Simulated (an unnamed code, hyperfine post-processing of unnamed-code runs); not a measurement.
# LiMnP2O7: isotropic lines and sites in a paramagnetic 7Li spectrum

Calculated values: DFT, PBEsol+U, plane-wave PAW, default files (PAW set soft_2), collinear spin, scalar-relativistic (unnamed code), contact and point-dipole shifts scaled to 340 K with Θ = 0 K (a pure Curie law); spin-only moments, above the ordering temperature.

```cif
data_structure
_symmetry_space_group_name_H-M 'P 1'
_symmetry_Int_Tables_number 1
_cell_length_a 9.1841
_cell_length_b 5.3046
_cell_length_c 5.3059
_cell_angle_alpha 100.414
_cell_angle_beta 100.938
_cell_angle_gamma 100.987
_cell_volume 242.75
loop_
_atom_site_label
_atom_site_type_symbol
_atom_site_fract_x
_atom_site_fract_y
_atom_site_fract_z
_atom_site_occupancy
Mn1 Mn 0.00006 0.87089 0.12904 1
Mn2 Mn 0.50006 0.87089 0.12904 1
P3 P 0.20443 0.73677 0.66223 1
P4 P 0.70443 0.73677 0.66223 1
P5 P 0.29558 0.33783 0.26337 1
P6 P 0.79558 0.33783 0.26337 1
O7 O 0.13462 0.87387 0.45506 1
O8 O 0.63462 0.87387 0.45506 1
O9 O 0.36527 0.54517 0.12617 1
O10 O 0.86527 0.54517 0.12617 1
O11 O 0.35828 0.92380 0.82409 1
O12 O 0.85828 0.92380 0.82409 1
O13 O 0.14178 0.17578 0.07627 1
O14 O 0.64178 0.17578 0.07627 1
O15 O 0.40367 0.17575 0.36253 1
O16 O 0.90367 0.17575 0.36253 1
O17 O 0.09632 0.63742 0.82441 1
O18 O 0.59632 0.63742 0.82441 1
O19 O 0.24991 0.47712 0.52281 1
O20 O 0.74991 0.47712 0.52281 1
Li21 Li 0.50008 0.25075 0.74887 1
Li22 Li 0.00008 0.25075 0.74887 1
```

7Li MAS at 9.4 T (155.6 MHz), 20 kHz, 340 K; contact and dipolar shift alone, no orbital or quadrupolar part; lines under 1.5 % of the strongest are left out. Lines of the NMR spectrum (strongest = 100):

```csv
position (ppm),intensity
-658.7,4.3
-530.1,12
-401.5,22
-273.0,36
-144.4,23
-15.8,37
112.8,26
241.3,29
369.9,57
498.5,100
627.0,66
755.6,15
884.2,3.3
```

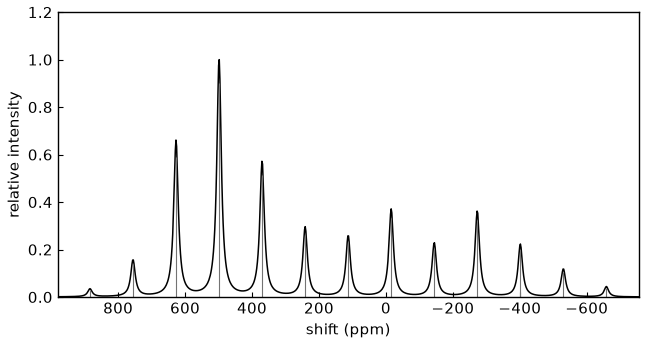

The NMR spectrum, broadened with Lorentzians of width 16 ppm; bars mark the lines.

**Question.** Which lines are isotropic ones rather than spinning sidebands, and which Li atoms give them?

Sidebands are spaced by 129 ppm (the spinning rate over the resonance of 155.6 MHz). An isotropic line need not be the tallest: it is the area-weighted centre of its own family of sidebands, and the one that stays put when the rate is changed. Isotropic shifts: 241 ppm for atom 21 and the 1 atom equivalent to it (3 Mn through links of 99° (2) and 111° (2)), reduced anisotropy -838 ppm.

Cost of the run (unnamed code, SCF and fields at the nuclei, PBEsol+U, spin-polarised, LiMnP2O7, 22 atoms, k-mesh 3×5×5, cutoff 420 eV): 1.8 min of wall time on 4 threads of Arm Neoverse V1, shared host.

[Logs are printed without paths, hosts, clocks, repeated set-up lines and the standing remarks that a program may print on its own settings, such as how far it seeks lower states.]

[Hosts, paths, dates, database ids (printed as entryN), source tags and the programs' standing remarks are cut or masked in the printed files.]
